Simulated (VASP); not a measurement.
# Which axis? Three views of CuSe₂

CuSe₂ (space group Pnnm, No. 58); a = 4.968 Å, b = 6.125 Å and c = 3.711 Å. Cell and atoms were relaxed with PBEsol in VASP.

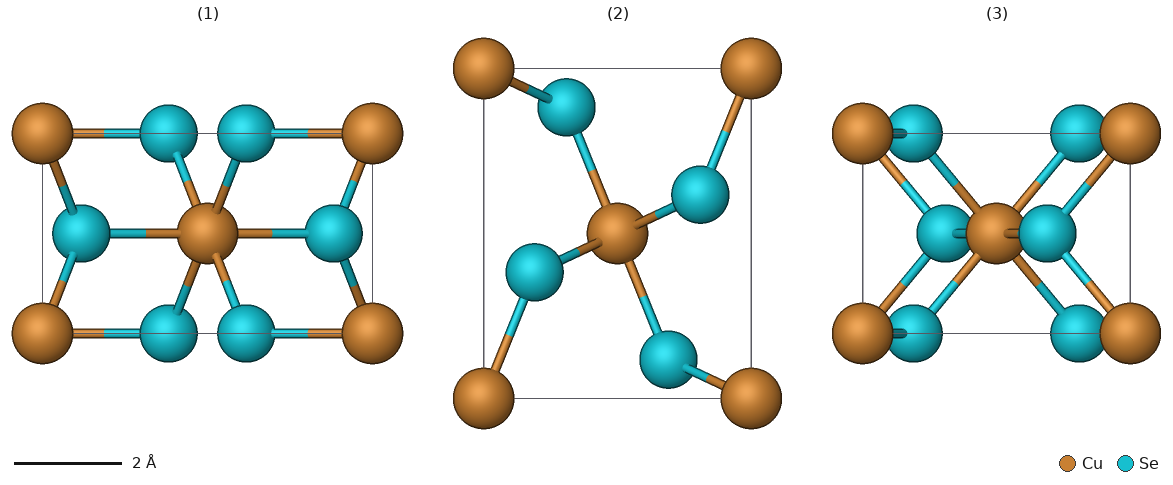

**Panel (1) looks down which axis?** Down a: its outline is spanned by b and c (6.12 by 3.71 Å), which the scale bar confirms.

**Panel (2) looks down which axis?** Down c: its outline is spanned by a and b (4.97 by 6.12 Å), which the scale bar confirms.

**Panel (3) looks down which axis?** Down b: its outline is spanned by a and c (4.97 by 3.71 Å), which the scale bar confirms.

Atoms that lie behind one another merge in such a view: the 15 balls drawn show at 11 places down a, 11 places down b and 9 places down c.

The relaxed cell's volume is 3.1 % smaller than the measured one.

The run (VASP, cell relaxation, PBEsol, CuSe2, 6 atoms, k-mesh 4×3×5, cutoff 520 eV) took 1.9 min on 2 MPI ranks of AMD EPYC 9R45 (Zen 5), shared host.
